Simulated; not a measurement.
Density-of-states calculation of TmAgTe$_{2}$

The run: density-of-states calculation of TmAgTe$_{2}$ (P-3m1, 4 atoms in the cell). Method and program: DFT PBEsol, scalar-relativistic, plane waves, PAW, no spin polarisation.

The structure derives from a Materials Project entry. It belongs to a series of runs on one base structure; here: no spin, no U: the state that is screened.

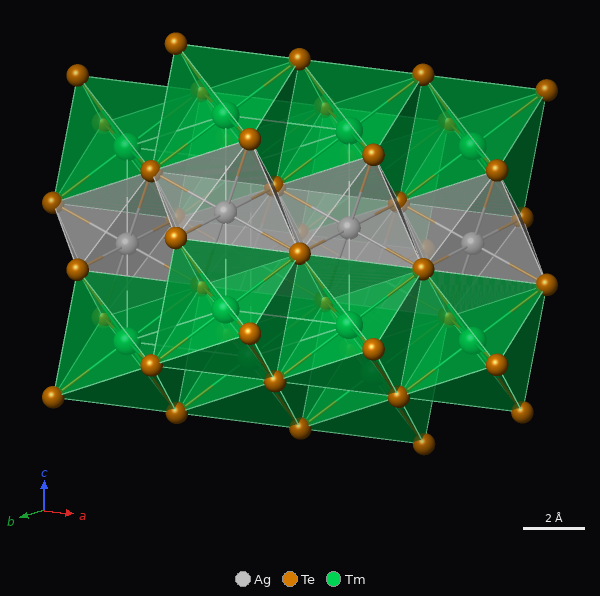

*The structure as given in the input (polyhedral view of the cell of the calculation, repeated 2 × 1 × 1, seen at an oblique angle; polyhedra are completed across the faces of the cell).*

The input
```yaml
crystal:
  lattice:
    - [4.3357165158, 0.0, 0.0]
    - [-2.1678582579, 3.7548406463, 0.0]
    - [0.0, 0.0, 6.9469732045]
  atoms:
    - { symbol: Ag, position: [0.0, 0.0, 0.5] }
    - { symbol: Te, position: [0.6666666667, 0.3333333333, 0.7401828691] }
    - { symbol: Te, position: [0.3333333333, 0.6666666667, 0.2598171309] }
    - { symbol: Tm, position: [0.0, 0.0, 0.0] }
basis:
  ecutwfc: 420
  ecutrho_ratio: 4
kpoints:
  mp_grid: { grid: [4, 4, 2] }
hamiltonian:
  xc: pbesol
scf:
  occupations: { method: gaussian, width: 0.05 }
  n_extra_bands: 26
output:
  forces: true
  stress: true
  eigenvalues: true
  populations: true
  hubbard: { sites: [{ species: Tm, l: f }] }
  dos: { projected: true, de: 0.02 }
  write_density: true
  write_potential: true
  elf: true
  volumetric_format: npy
```

Hardware: 4 threads of Arm Neoverse V1, 24 GiB of memory available, shared host.

Launch command:
```bash
dft run input.yaml --threads 4 --pin off --max-ram 6144MiB --backend cpu --events-out ev --progress --plain --runs-dir out
```

What the program printed
```
Tm: projections on atomic orbitals take those of the free atom [Kr 4d10] 4f13 5s2 5p6 5d0 6s2, of charge +0.00 (hamiltonian.pseudopotentials.projection_atoms); the dataset's partial waves leave at most 2.0e-4 of an orbital's norm unspanned inside its sphere
scf.n_extra_bands = 26 over 37 filled bands (N_el = 74.0): the run solves 63 bands
Engine: dft, aarch64-unknown-linux-gnu
Pseudopotentials: kind: paw
Pseudopotential: Ag, paw, valence charge 19, recommended cutoff 420 eV (normal), Ag.paw
Pseudopotential: Te, paw, valence charge 16, recommended cutoff 420 eV (normal), Te.paw
Pseudopotential: Tm, paw, valence charge 23, recommended cutoff 420 eV (normal), Tm.paw
Functional definition: PBEsol
  exchange = pbesol_x
  correlation = pbesol_c
Crystal: 4 atoms, lattice volume = 113.096 Å³
Basis set: ecut = 420 eV, 2237 PW (Γ), exchange–correlation on 60×60×96 points (8 copies of the dense FFT grid, shifted against one another)
Bands: 63, of which v1, the nominal top of the filled ones, is band 37 counted from 1 (36 counted from 0)
Symmetry: 12 space group operations
Space group: P-3m1 (ITA 164), of the structure as read, at distance tolerance 4.8e-5 Å
k-points: 8 of 32
Non-local potential: Ag, projectors of the file, l = 0: 3, l = 1: 2, l = 2: 2, l = 3: 1
Non-local potential: Te, projectors of the file, l = 0: 2, l = 1: 2, l = 2: 2, l = 3: 2
Non-local potential: Tm, projectors of the file, l = 0: 3, l = 1: 2, l = 2: 2, l = 3: 3
PAW form: soft (Blöchl's): semilocal exchange-correlation on the pseudo side does not see the compensation charge
PAW frozen core: Ag, regenerated for the run's functional, and the local potential with it (the file was generated under x = pbe(κ = 0.804, μ = 0.2195149727645171), c = pbe(β = 0.06672455060314922))
PAW frozen core: Te, regenerated for the run's functional, and the local potential with it (the file was generated under x = pbe(κ = 0.804, μ = 0.2195149727645171), c = pbe(β = 0.06672455060314922))
PAW frozen core: Tm, regenerated for the run's functional, and the local potential with it (the file was generated under x = pbe(κ = 0.804, μ = 0.2195149727645171), c = pbe(β = 0.06672455060314922))
PAW one-centre angular grid: Ag, 590 points (default); XC on 64 Gauss nodes
PAW one-centre angular grid: Te, 590 points (default); XC on 64 Gauss nodes
PAW one-centre angular grid: Tm, 590 points (default); XC on 64 Gauss nodes
Initial density: superposition of atomic densities (neutral atoms: chi_scale 0, normalization atom), corrected by the library's trained network
Initial wavefunctions: pseudopotential atomic-orbital guess
Functional: x = pbesol(κ = 0.804, μ = 0.12345679012345678), c = pbesol(β = 0.046)
SCF iter   1: F=—  HF=-34123.636671 eV  |F-HF|=—  |Δ(HF+E_count)|=         —  Δρ=3.56e-2  dr2=1.33e0  ethr=1.77e-3  ⟨swp⟩=5.4  Hψ=2185  notcnv=0  defer=107
preconditioner: auto → LDOS  [insulator: Δε(μ)=0.087 eV  Ē_g=14.913 eV  σ=0.050 eV  W_gap=0.65  n_scr=34 (ndim 8)  ℏωp=23.2 eV  f_vac=0.033  D(μ)=8.66/eV (n_scr^D=98)  ε∞_Penn≈3.4  β→1.0]
SCF iter   2: F=—  HF=-34123.675704 eV  |F-HF|=—  |Δ(HF+E_count)|=   3.90e-2  Δρ=3.49e-2  dr2=7.30e-1  ethr=1.77e-3  ⟨swp⟩=2.0  Hψ=628  notcnv=0  defer=136
SCF iter   3: F=—  HF=-34123.598848 eV  |F-HF|=—  |Δ(HF+E_count)|=   7.69e-2  Δρ=9.87e-3  dr2=7.31e-2  ethr=9.86e-4  ⟨swp⟩=1.4  Hψ=361  notcnv=0  defer=146
SCF iter   4: F=—  HF=-34123.589963 eV  |F-HF|=—  |Δ(HF+E_count)|=   8.89e-3  Δρ=6.35e-3  dr2=3.11e-2  ethr=9.88e-5  ⟨swp⟩=2.2  Hψ=665  notcnv=0  defer=146
SCF iter   5: F=—  HF=-34123.587528 eV  |F-HF|=—  |Δ(HF+E_count)|=   2.44e-3  Δρ=3.70e-3  dr2=1.08e-2  ethr=4.20e-5  ⟨swp⟩=1.1  Hψ=585  notcnv=0  defer=146
SCF iter   6: F=—  HF=-34123.587975 eV  |F-HF|=—  |Δ(HF+E_count)|=   4.47e-4  Δρ=2.70e-3  dr2=6.82e-3  ethr=1.45e-5  ⟨swp⟩=1.0  Hψ=358  notcnv=0  defer=146
SCF iter   7: F=—  HF=-34123.588127 eV  |F-HF|=—  |Δ(HF+E_count)|=   1.52e-4  Δρ=4.24e-4  dr2=6.32e-5  ethr=9.22e-6  ⟨swp⟩=1.0  Hψ=358  notcnv=0  defer=146
SCF iter   8: F=—  HF=-34123.588175 eV  |F-HF|=—  |Δ(HF+E_count)|=   4.83e-5  Δρ=1.23e-3  dr2=1.41e-3  ethr=8.54e-8  ⟨swp⟩=2.0  Hψ=547  notcnv=0  defer=146
SCF iter   9: F=—  HF=-34123.588148 eV  |F-HF|=—  |Δ(HF+E_count)|=   2.71e-5  Δρ=3.63e-4  dr2=1.25e-4  ethr=8.54e-8  ⟨swp⟩=2.0  Hψ=469  notcnv=0  defer=146
SCF iter  10: F=—  HF=-34123.588142 eV  |F-HF|=—  |Δ(HF+E_count)|=   5.74e-6  Δρ=1.42e-4  dr2=1.92e-5  ethr=8.54e-8  ⟨swp⟩=1.4  Hψ=361  notcnv=0  defer=146
SCF iter  11: F=—  HF=-34123.588154 eV  |F-HF|=—  |Δ(HF+E_count)|=   1.21e-5  Δρ=3.10e-5  dr2=7.52e-7  ethr=2.59e-8  ⟨swp⟩=1.1  Hψ=359  notcnv=0  defer=146
SCF iter  12: F=—  HF=-34123.588154 eV  |F-HF|=—  |Δ(HF+E_count)|=   3.01e-8  Δρ=1.26e-5  dr2=1.53e-7  ethr=1.02e-9  ⟨swp⟩=1.8  Hψ=464  notcnv=0  defer=146
SCF iter  13: F=—  HF=-34123.588154 eV  |F-HF|=—  |Δ(HF+E_count)|=   1.32e-8  Δρ=1.80e-5  dr2=3.23e-7  ethr=1.35e-10  ⟨swp⟩=18.2  Hψ=4502  notcnv=0
SCF iter  14: F=-34123.588154 eV  HF=-34123.588154 eV  |F-HF|=7.24e-9  |Δ(HF+E_count)|=   7.73e-9  Δρ=2.60e-6  dr2=6.09e-9  ethr=1.35e-10  ⟨swp⟩=7.1  Hψ=2437  notcnv=0
SCF 1 converged in 14 iterations: F = -34123.588154 eV  dr2 = 6.09e-9
  greatest PAW one-centre occupation: 1.001 electrons in one spin orbital (limit 2), on the Ag atom at site 0 (counted from 0), in its partial waves of l = 0
```

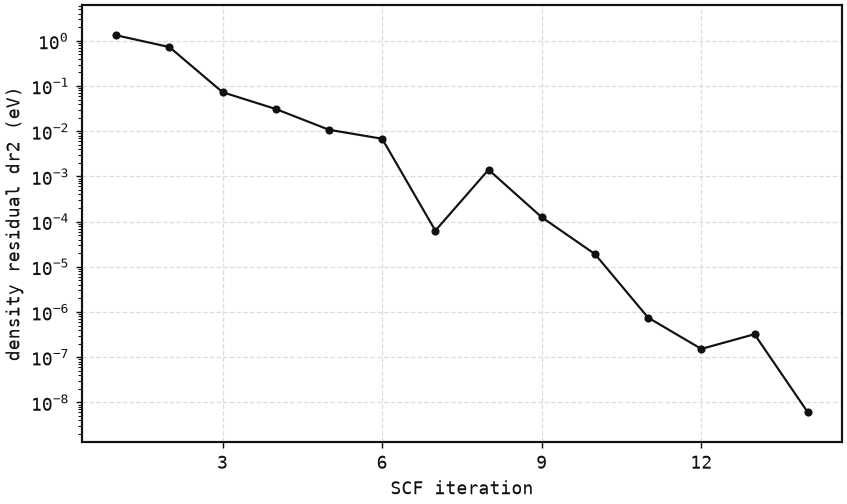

*Convergence of the self-consistent field: density residual dr2 against the SCF iteration.*

The residual falls unevenly and jumps up by a factor of two or more 2 times on the way down.

```
SCF converged after 14 iterations
Free energy (F): -34123.588154 eV
Harris-Foulkes:  -34123.588154 eV  (|F-HF|=7.24e-9)
Internal energy: -34123.565100 eV  (E = F + TS)
E sigma→0 (E₀):  -34123.576627 eV
Entropy (-TS):   -0.023055 eV (-5.764 meV/atom)
Fermi energy:    10.552188 eV
--- Per-component energies (eV) ---
  E_band       = -798.471270
  E_kinetic    = 1243.185794
  E_local      = -11542.794966  (includes V_loc(G=0)·N_el)
  E_nonlocal   = 966.084409
  E_hartree    = 5500.737507
  E_xc         = -595.200709
  E_vxc        = -637.559302  (∫ρ·V_xc dr)
  E_paw        = -20456.580415  (= ΣΔE_a)
  E_vpaw       = -1828.868762  (= ΣTr[D̂ρ^β])
  E_aug_tail   = -0.000102  (compensation charges beyond the density's cutoff)
  E_ewald      = -9241.116860
  E_core_change = 2.120241  (= ΣΔE_core)
  E_smearing   = -0.023055  (= −TS)
  E_closure    = 0.000000  (closes the sum)
  Σ components = -34123.588154   (vs F -34123.588154, Δ=0.00e0)
--- Forces (eV/Å), atoms counted from 1 ---
  atom   1  Ag     0.00000000     0.00000000     0.00000000
  atom   2  Te    -0.00000000     0.00000000    -0.04672572
  atom   3  Te     0.00000000    -0.00000000     0.04672572
  atom   4  Tm    -0.00000000     0.00000000     0.00000000
  max |Σ_I F_I| component: 1.32e-31 eV/Å
--- Stress (GPa, compression-positive) ---
       -2.934233      -0.000000      -0.000000
       -0.000000      -2.934233      -0.000000
       -0.000000      -0.000000      -2.684320
  P = ⅓ Tr σ = -2.8509 GPa (-28.509 kbar)
--- Band table (eV; the first three rows and the last of 8) ---
  k-point 0: bands = ["-80.7282", "-44.2613", "-44.2419", "-44.2419", "-38.9214", "-25.6125", "-25.6125", "-25.6114", "-25.6114", "-25.6042", "-25.6040", "-25.6040", "-25.6038", "-25.6038", "-25.6037", "-12.3065", "-12.2491", "-12.2491", "-0.9562", "0.1743", "5.5902", "6.2003", "6.2003", "6.7710", "6.7710", "6.9310", "9.7298", "9.7298", "9.8008", "9.8008", "9.8579", "10.4398", "10.4398", "10.4606", "10.4701", "10.7975", "10.7975", "10.8952", "12.6276", "13.9121", "13.9432", "13.9432", "13.9932", "15.6446", "15.6446", "16.2974", "16.2974", "18.4287", "18.7627", "19.9372", "19.9372", "20.2517", "20.6905", "21.7809", "21.7809", "22.3843", "23.1903", "23.1903", "24.9665", "24.9665", "26.6675", "26.8346", "27.2389"]
  k-point 1: bands = ["-80.7283", "-44.2613", "-44.2419", "-44.2419", "-38.9214", "-25.6127", "-25.6127", "-25.6113", "-25.6113", "-25.6041", "-25.6041", "-25.6040", "-25.6039", "-25.6037", "-25.6037", "-12.3077", "-12.2492", "-12.2492", "-0.4788", "-0.4460", "6.2473", "6.2473", "6.3005", "6.7773", "6.7773", "7.7171", "7.8775", "9.1503", "9.1503", "10.1088", "10.1088", "10.4414", "10.4462", "10.4462", "10.4606", "10.5079", "11.1731", "11.1731", "12.7425", "13.4716", "13.4716", "14.4271", "15.8509", "15.8509", "16.1418", "16.4904", "17.8818", "17.8841", "17.8841", "17.8906", "17.8906", "20.1305", "21.3517", "21.3517", "21.7971", "24.1755", "24.1755", "25.0334", "25.4896", "25.4896", "25.6453", "25.7600", "25.9308"]
  k-point 2: bands = ["-80.7282", "-44.2613", "-44.2421", "-44.2420", "-38.9207", "-25.6127", "-25.6127", "-25.6113", "-25.6111", "-25.6043", "-25.6038", "-25.6036", "-25.6034", "-25.6032", "-25.6032", "-12.2963", "-12.2893", "-12.2578", "-0.5458", "0.1658", "6.0939", "6.2507", "6.3454", "6.5084", "6.7867", "6.9921", "8.0003", "8.5037", "9.2112", "9.9154", "10.0249", "10.4039", "10.4341", "10.4359", "10.4804", "10.4841", "10.5724", "10.6872", "12.6204", "14.1376", "14.4399", "15.0174", "15.4289", "15.6104", "15.8588", "16.4117", "17.9492", "18.0994", "18.4915", "18.8002", "19.6335", "20.6904", "21.1055", "22.0010", "22.9430", "23.5213", "24.2377", "24.3716", "24.4714", "25.6400", "26.1394", "26.3284", "26.6474"]
  k-point 7: bands = ["-80.7282", "-44.2613", "-44.2422", "-44.2421", "-38.9200", "-25.6126", "-25.6121", "-25.6120", "-25.6111", "-25.6038", "-25.6035", "-25.6034", "-25.6032", "-25.6029", "-25.6026", "-12.3149", "-12.2865", "-12.2809", "0.0165", "0.1086", "6.1217", "6.2003", "6.4503", "6.5334", "6.6227", "7.1957", "7.3714", "8.0973", "8.3440", "9.7306", "9.7507", "10.3719", "10.3750", "10.3918", "10.4280", "10.4726", "10.5084", "10.5108", "13.2215", "13.4604", "14.5294", "14.8349", "15.4041", "16.4126", "16.5862", "16.9222", "17.4227", "18.5899", "18.8212", "20.1497", "20.2038", "21.0405", "22.1469", "22.7908", "23.5382", "23.6607", "24.6151", "24.7192", "24.9775", "25.5263", "26.2202", "26.7936", "26.8563"]
--- Löwdin populations: 4 sites ---
  site symbol       q [e]
     0     Ag     18.4489
     1     Te     16.0517
     2     Te     16.0517
     3     Tm     23.2716
  spilling = 0.002382 (of n_electrons = 74.000000)
--- Occupation matrices: 1 shell (Löwdin-built; ε = 2.00e-2, provisional) ---
  Tm3 f_4F: site group D3d (-3m)
  Tm3 f_4F -      Tr n = 6.3821  λ = 0.868 0.868 0.887 0.920 0.937 0.952 0.952  [3× z(x2-y2) 0.23 Eu(0.67) | 4× x(x2-3y2) 0.25 Eu(0.50)]
  Tr n, λ and their labels are of the run-group-symmetrised matrices; stabiliser: 24 of 24 elements of G0×{1,Θ} (closed), max defect 7.2e-15 at τ = 4.2e-3
```

File populations.tsv
```
# site	symbol	l	j	q
# orbitals = lowdin
# n_electrons = 74.000000
# spilling = 0.002382
# projection_atom_Tm: [Kr 4d10] 4f13 5s2 5p6 5d0 6s2
0	Ag	0_4S	-	1.989075
0	Ag	0_5S	-	0.614245
0	Ag	1_4P	-	5.996450
0	Ag	2_4D	-	9.849100
1	Te	0_5S	-	1.683543
1	Te	1_5P	-	4.371249
1	Te	2_4D	-	9.996871
2	Te	0_5S	-	1.683543
2	Te	1_5P	-	4.371249
2	Te	2_4D	-	9.996871
3	Tm	0_5S	-	1.971468
3	Tm	0_6S	-	0.504595
3	Tm	1_5P	-	5.991439
3	Tm	2_5D	-	2.039918
3	Tm	3_4F	-	12.764145
```

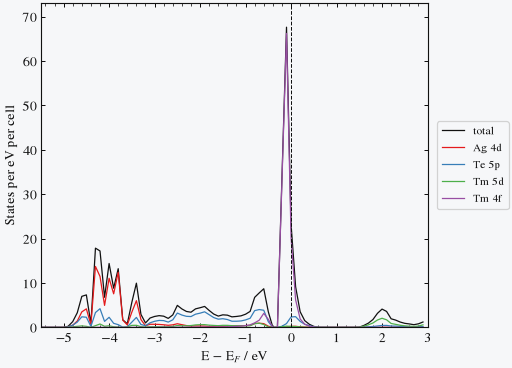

*Density of states (projected on Löwdin-orthogonalised atomic shells), with energies from the Fermi level.*

There are states at the Fermi level: a metal at this level of theory.

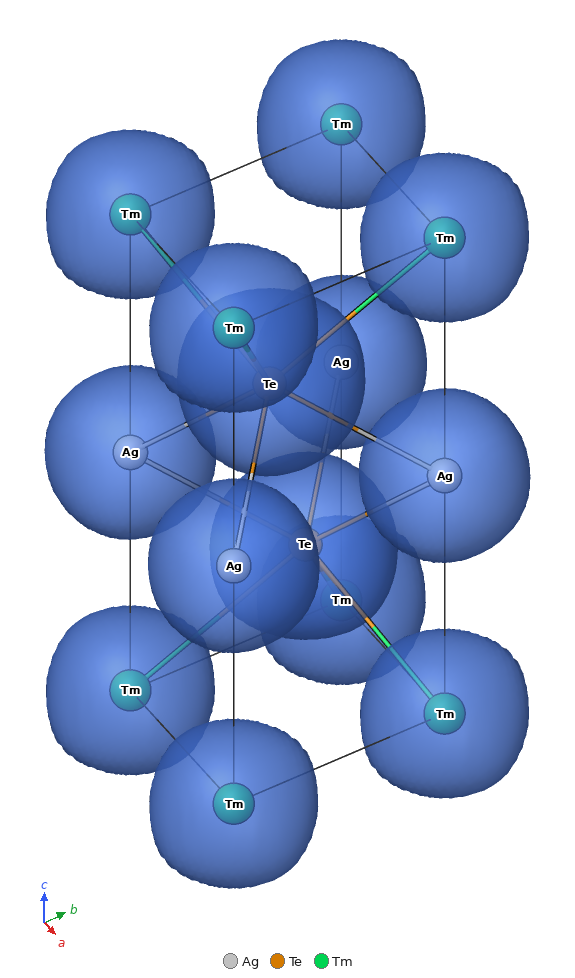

*Isosurface of the valence pseudo-density at 0.3 e/Å³ (blue), seen at an oblique angle. Sticks mark near contacts. The outline is the cell set on symmetry axes.*

At this value the density breaks into separate islands; it holds about 85 % of the electrons treated as valence (semicore included). It is pinched off along the Ag–Te (3.01 Å) and Tm–Te (3.09 Å) contacts. On the grid the lowest density along these lines, outside the cores, is 0.23 e/Å³ (Ag–Te, 3.01 Å) and 0.21 e/Å³ (Tm–Te, 3.09 Å). In a PAW calculation such maps are meaningful between the atoms, not at the nuclei.

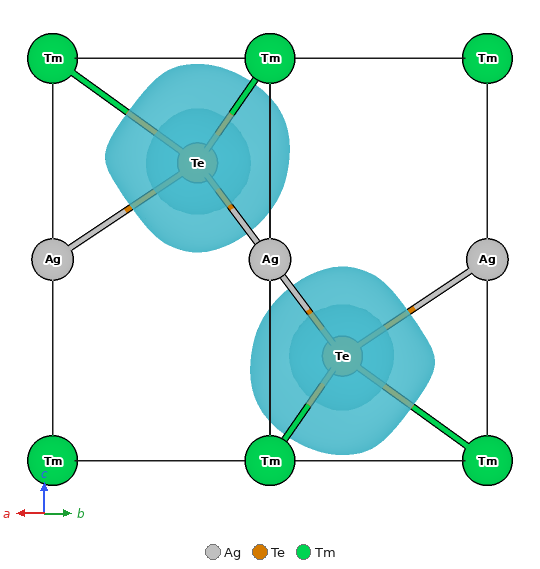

*Isosurface of the ELF at 0.5 (cyan), seen along [110]. Only the valence region is drawn (cores and ρ < 0.01 e/Å³ removed). Sticks mark near contacts. The outline is the cell set on symmetry axes.*

Profiles from the grid: Ag–Te (3.01 Å): the ELF peaks at about 0.60 in the valence shell of Te, 1.2 Å from its nucleus, and drops to about 0.15 between the two atoms. Tm–Te (3.09 Å): the ELF peaks at about 0.70 in the valence shell of Te, 1.3 Å from its nucleus, and drops to about 0.15 between the two atoms; a polar contact without a shared pair, in a metal.

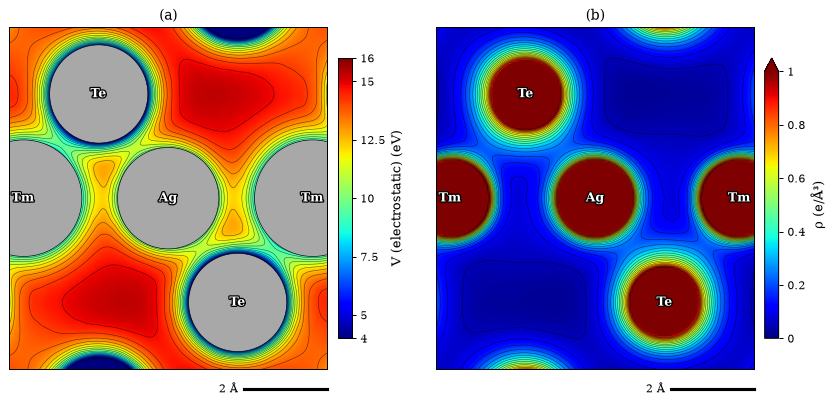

*(a) electrostatic potential (local pseudopotential plus Hartree) felt by an electron; (b) valence charge density (pseudo) on the (110) plane of the conventional cell. Grey discs, where drawn, cover atomic cores.*

Atoms in the plane: Ag, Te and Tm. Ag–Te (3.01 Å): the density is about 0.24 e/Å³ at the midpoint. Tm–Te (3.09 Å): ρ at the midpoint is about 0.23 e/Å³. Away from the nuclei the density in this plane falls to 0.02 e/Å³ at its lowest. Outside the cores the potential energy rises away from the atoms and is highest about 2.5 Å from the nearest atoms; outside the discs it spans about 11 eV, and its zero is arbitrary.

Results in brief

| quantity | value |
| --- | --- |
| outcome | converged |
| space group (tolerance 0.01 Å) | P-3m1 (164) |
| electrons treated | 74 |
| free energy | −34123.5882 eV |
| Fermi energy | 10.552 eV |
| gap on the k-point mesh | none (metallic) |
| pressure | −2.85 GPa |
| largest force (length of the vector) | 0.047 eV/Å |
| wall time | 2.5 s (CPU time 8.2 s) |
| peak memory | 0.48 GiB |

Notes

The f shell of Tm is treated without spin polarisation, U or localised f states, so volume, moduli and energies can differ much from those of the real material.
